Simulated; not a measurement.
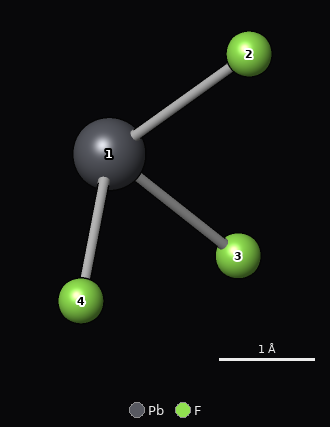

Figure 1. The structure as given in the input (ball-and-stick view, seen at a tilt; atoms are numbered from 1 in the order of the input). Sticks mark near contacts. Bond lengths as drawn: F–Pb 2.12 Å.

## Single-point calculation of PbF3 (charge −1)

System: PbF3, charge −1.
Method: RKS PBE0-D4/def2-TZVPD.

The geometry comes from this level: r2SCAN-D4/def2-TZVPD.

### The program's output
```
Functional definition: PBE0
  name "PBE0"
  cite "Adamo & Barone, J. Chem. Phys. 110, 6158 (1999) doi:10.1063/1.478522"
  cite "Perdew, Burke & Ernzerhof, Phys. Rev. Lett. 77, 3865 (1996) doi:10.1103/PhysRevLett.77.3865"
  parent pbe
  parameter a = 0.25
  parameter kappa = 0.804
  parameter beta = 0.06672455060314922
  exchange = (1 - a)*pbe_x(kappa = kappa, mu = beta*pi^2/3) + a*exact_x
  correlation = pbe_c(beta = beta)
these checks for a lower state are left out or cut short: starts
1062 factors; their error is unknown
mean field evaluation 1: about -13394.6435 eV, gradient 2.0e2 eV
mean field evaluation 2: about -13399.7651 eV, gradient 7.9e0 eV
mean field evaluation 4: about -13400.1853 eV, gradient 2.1e-3 eV
mean field evaluation 8: about -13400.2440 eV, gradient 1.2e-5 eV
mean field -13400.24397730 eV, -492.4498831543 hartree, gradient 1.2e-5 eV, S^2 0.000000; 0 other end points of the search recorded, 0 dependent functions left out
reference -13400.24401458 eV, -492.4498845241 hartree; 25, 25 occupied and 151, 151 virtual orbitals, 1062 factors
Total energy: -13400.30705434 eV, -492.4522011927 hartree
Checks for a lower state left out: starts
```

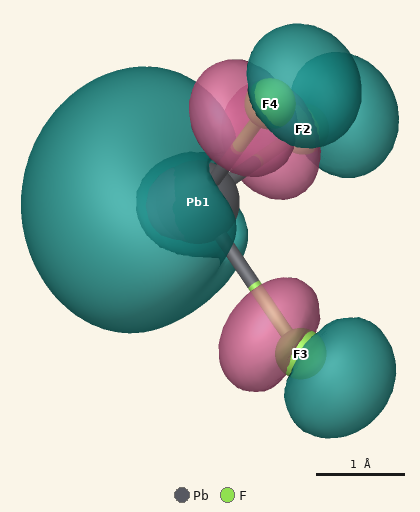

Figure 2. The HOMO at ±0.1 Å⁻³ᐟ² (teal and pink are the two phases), seen at an oblique angle. By Hirshfeld shares it lies mainly on Pb1 (45 %), F2 (20 %), F3 (20 %) and F4 (20 %). Its energy is −3.11 eV.

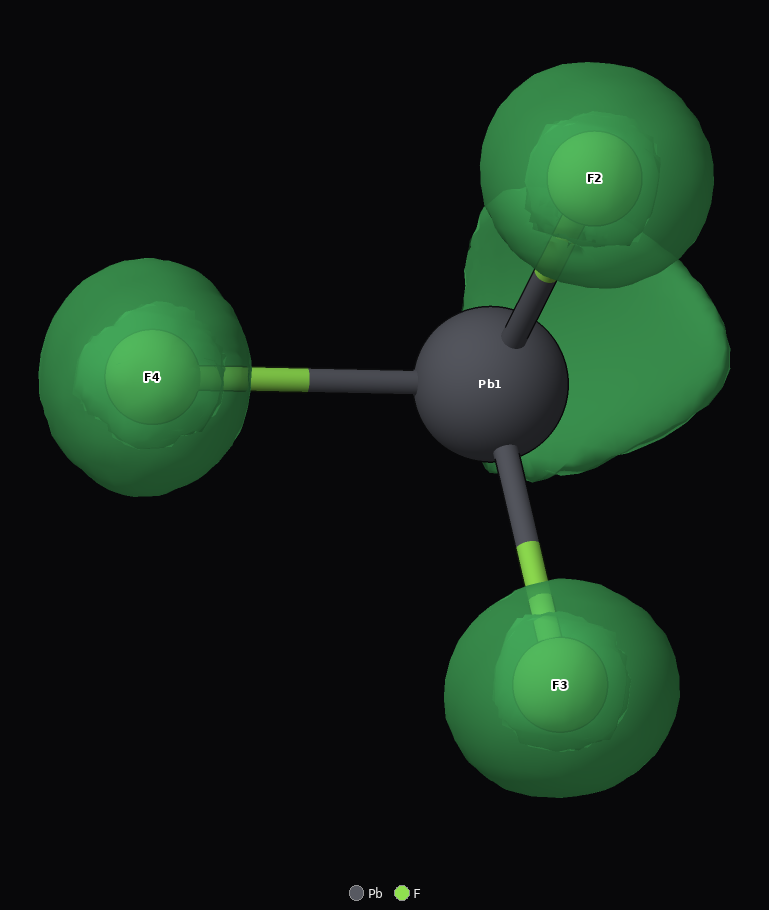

Figure 3. Isosurface of the electron localisation function at 0.8 (green), seen at a tilt. Core shells and regions of very low density are left out. Values along some short contacts: Pb–F (2.12 Å): the ELF is about 0.15 at the midpoint.

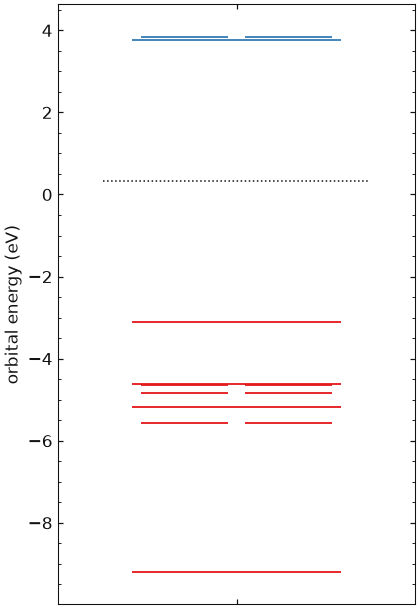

Figure 4. Orbital energies near the frontier; the dotted line parts filled from empty levels, and levels within 0.02 eV of each other stand side by side. Highest filled −3.11 eV, lowest empty 3.76 eV, 6.87 eV apart.

This output came from the following input.

### Input file
```yaml
crystal:
  periodic: [false, false, false]
  atoms:
    - {symbol: Pb, position_ang: [0.199723, 0.765828, -0.177025]}
    - {symbol: F, position_ang: [-0.988659, -0.377605, -1.510166]}
    - {symbol: F, position_ang: [-0.912177, 0.314709, 1.571437]}
    - {symbol: F, position_ang: [1.701113, -0.702932, 0.115754]}
basis:
  gaussian: {orbitals: def2-TZVPD, initial_orbitals: start.molden}
total_charge: -1
hamiltonian: {xc: pbe0, dispersion: d4}
scf: {omitted_lower_state_checks: [starts]}
output: {orbitals: {seedname: orbitals}}
```

Run as:
```bash
dft run in.yaml --threads 4 --pin off --events-out ev --progress --plain --max-ram 3916MiB
```

### Results in brief

| quantity | value |
| --- | --- |
| outcome | converged |
| total energy | −13400.3071 eV |
| mean-field energy | −13400.2440 eV |
| dispersion energy | −0.0630 eV |
| SCF solution under orbital rotations | stable |
| HOMO | −3.11 eV |
| LUMO | 3.76 eV |
| hardware | 4 threads of Arm Neoverse V1, 23 GiB of memory available, shared host |
| wall time | 1.6 s (CPU time 5.8 s) |
| peak memory | 0.34 GiB |
